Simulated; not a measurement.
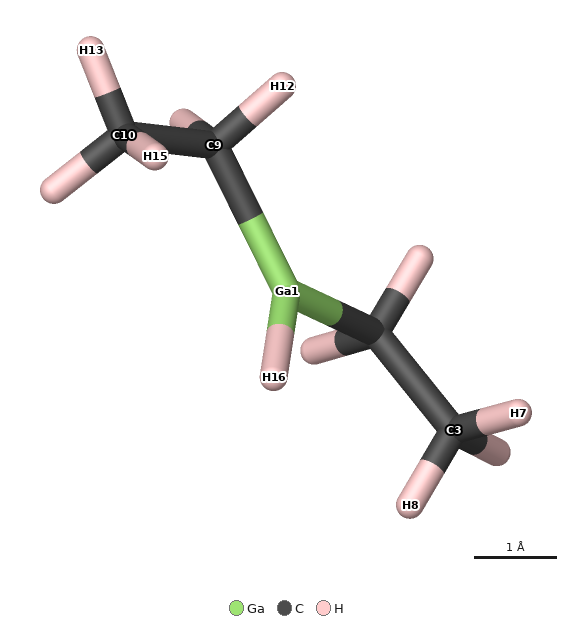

*The structure (stick view, seen at a tilt; atoms are numbered from 1 in the order of the input). Sticks mark near contacts.*

**Single-point calculation, with input and output: C4H11Ga**

System: C4H11Ga.
Method: RKS PBE0-D4/def2-TZVP.

The geometry comes from this level: PBE-D4/def2-SVP. Figures and captions count atoms from 1; the log counts them from 0 in places.

### The input
```yaml
crystal:
  periodic: [false, false, false]
  atoms:
    - {symbol: Ga, position_ang: [-0.208195, -0.367734, 0.003952]}
    - {symbol: C, position_ang: [1.750122, -0.356559, 0.378780]}
    - {symbol: C, position_ang: [2.308871, -1.596318, 1.088326]}
    - {symbol: H, position_ang: [1.992391, 0.574584, 0.937700]}
    - {symbol: H, position_ang: [2.238339, -0.221509, -0.615151]}
    - {symbol: H, position_ang: [3.413222, -1.552762, 1.211066]}
    - {symbol: H, position_ang: [1.876743, -1.720747, 2.103322]}
    - {symbol: H, position_ang: [2.078947, -2.528702, 0.531063]}
    - {symbol: C, position_ang: [-1.196385, 1.311574, -0.419083]}
    - {symbol: C, position_ang: [-2.578386, 1.138523, -1.061270]}
    - {symbol: H, position_ang: [-0.536390, 1.954054, -1.043571]}
    - {symbol: H, position_ang: [-1.280260, 1.856552, 0.550604]}
    - {symbol: H, position_ang: [-3.098067, 2.109221, -1.216888]}
    - {symbol: H, position_ang: [-2.513450, 0.645104, -2.053586]}
    - {symbol: H, position_ang: [-3.246147, 0.507141, -0.438227]}
    - {symbol: H, position_ang: [-1.001357, -1.752421, 0.042952]}
basis:
  gaussian: {orbitals: def2-TZVP, initial_orbitals: start.molden}
hamiltonian: {xc: pbe0, dispersion: d4}
scf: {omitted_lower_state_checks: [starts]}
output: {forces: true, orbitals: {seedname: orbitals}}
```

Machine: 2 CPU threads, shared host.

Command:
```bash
dft run in.yaml --threads 2 --pin off --events-out ev --progress --plain --max-ram 32768MiB --backend cpu
```

### Output
```
Functional definition: PBE0
  name "PBE0"
  cite "Adamo & Barone, J. Chem. Phys. 110, 6158 (1999) doi:10.1063/1.478522"
  cite "Perdew, Burke & Ernzerhof, Phys. Rev. Lett. 77, 3865 (1996) doi:10.1103/PhysRevLett.77.3865"
  parent pbe
  parameter a = 0.25
  parameter kappa = 0.804
  parameter beta = 0.06672455060314922
  exchange = (1 - a)*pbe_x(kappa = kappa, mu = beta*pi^2/3) + a*exact_x
  correlation = pbe_c(beta = beta)
these checks for a lower state are left out or cut short: starts
1617 factors; their error is unknown
mean field evaluation 1: about -56691.9144 eV, gradient 1.3e2 eV
mean field evaluation 2: about -56694.3510 eV, gradient 3.1e0 eV
mean field evaluation 4: about -56694.5457 eV, gradient 5.1e-1 eV
mean field evaluation 8: about -56694.5461 eV, gradient 1.1e-5 eV
mean field -56694.54607019 eV, -2083.4861391358 hartree, gradient 1.1e-5 eV, S^2 0.000000; 0 other end points of the search recorded, 0 dependent functions left out
the calculation of the forces begins
reference -56694.54611032 eV, -2083.4861406107 hartree; 33, 33 occupied and 205, 205 virtual orbitals, 1617 factors
Total energy: -56694.79976357 eV, -2083.4954621957 hartree
Atom 0 at    -0.208195    -0.367734     0.003952 Å, force    -0.007492    -0.013880     0.002778 eV/Å
Atom 1 at     1.750122    -0.356559     0.378780 Å, force     0.222606     0.289163    -0.121746 eV/Å
Atom 2 at     2.308871    -1.596318     1.088326 Å, force     0.116752    -0.254767     0.139810 eV/Å
Atom 3 at     1.992391     0.574584     0.937700 Å, force    -0.096956    -0.473792    -0.240955 eV/Å
Atom 4 at     2.238339    -0.221509    -0.615151 Å, force    -0.196911    -0.089459     0.478495 eV/Å
Atom 5 at     3.413222    -1.552762     1.211066 Å, force    -0.543359     0.004721    -0.072360 eV/Å
Atom 6 at     1.876743    -1.720747     2.103322 Å, force     0.193767     0.081610    -0.493282 eV/Å
Atom 7 at     2.078947    -2.528702     0.531063 Å, force     0.098424     0.475192     0.253585 eV/Å
Atom 8 at    -1.196385     1.311574    -0.419083 Å, force     0.145822     0.342418     0.095756 eV/Å
Atom 9 at    -2.578386     1.138523    -1.061270 Å, force    -0.285832    -0.032706    -0.126146 eV/Å
Atom 10 at    -0.536390     1.954054    -1.043571 Å, force    -0.350810    -0.306321     0.273329 eV/Å
Atom 11 at    -1.280260     1.856552     0.550604 Å, force    -0.000124    -0.242937    -0.465969 eV/Å
Atom 12 at    -3.098067     2.109221    -1.216888 Å, force     0.278390    -0.463632     0.086569 eV/Å
Atom 13 at    -2.513450     0.645104    -2.053586 Å, force    -0.005077     0.236185     0.481050 eV/Å
Atom 14 at    -3.246147     0.507141    -0.438227 Å, force     0.350772     0.307213    -0.286783 eV/Å
Atom 15 at    -1.001357    -1.752421     0.042952 Å, force     0.080029     0.140992    -0.004131 eV/Å
Dipole moment:     0.081467     0.142005    -0.004615 e Å
Checks for a lower state left out: starts
```

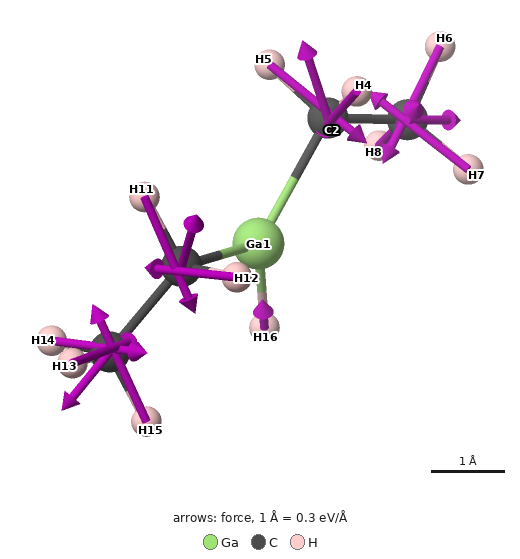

*Forces on the atoms as pink arrows (ball-and-stick view, seen at a tilt; atoms are numbered from 1 in the order of the input); the smallest are left out.*

The largest act on H6, H8, H13, H15 (0.55 eV/Å); H4, H7, H11, H14 (0.54 eV/Å); H5, H12 (0.53 eV/Å); C2, C9 (0.38 eV/Å), among others. The geometry is not a stationary point of this energy.

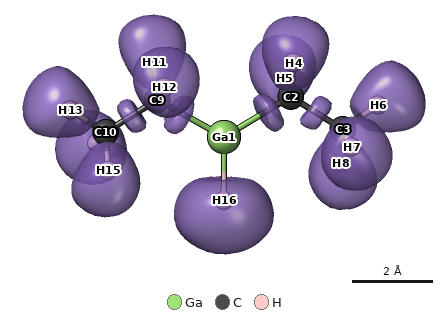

*Isosurface of the ELF at 0.8 (purple), seen at a tilt. Only the valence region is drawn (cores and ρ < 0.01 e/Å³ removed).*

Along the contacts the grid gives the following. C–Ga (1.99 Å): the ELF peaks at about 0.90 in the valence shell of C, 0.7 Å from its nucleus, and is about 0.55 at the midpoint.

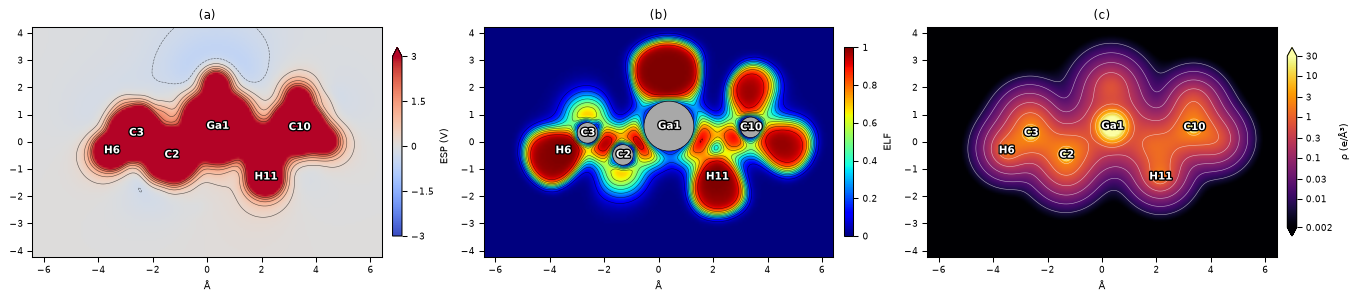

*(a) molecular electrostatic potential; (b) electron localisation function; (c) total electron density on the plane of atoms Ga1, C2 and C3. Grey discs, where drawn, cover atomic cores.*

C–Ga (1.99 Å): ρ is about 0.76 e/Å³ halfway; the ELF peaks at about 0.95 in the valence shell of C, 0.7 Å from its nucleus, and is about 0.55 at the midpoint.

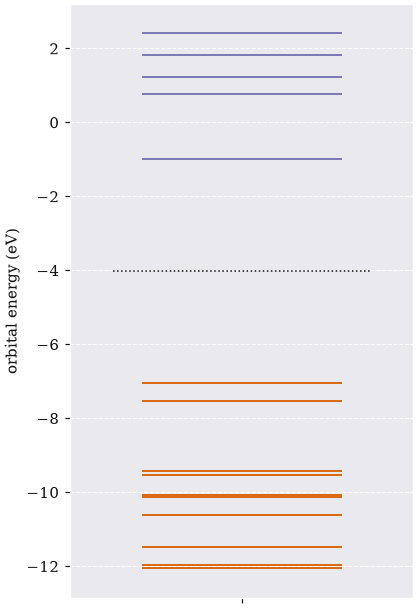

*Orbital energies near the frontier; the dotted line parts filled from empty levels, and levels within 0.02 eV of each other stand side by side.*

Highest filled −7.04 eV, lowest empty −1.00 eV, 6.04 eV apart.

### Key numbers

```tsv
quantity	value
outcome	converged
total energy	−56694.7998 eV
mean-field energy	−56694.5461 eV
dispersion energy	−0.2537 eV
SCF solution under orbital rotations	stable
HOMO	−7.04 eV
LUMO	−1.00 eV
largest force (length of the vector)	0.548 eV/Å
dipole moment	0.79 D
wall time	8 s (CPU time 15 s)
peak memory	0.76 GiB
```

Hardware used: 2 threads of AMD EPYC 7R13. The machine was shared with other jobs. The program was a development build.
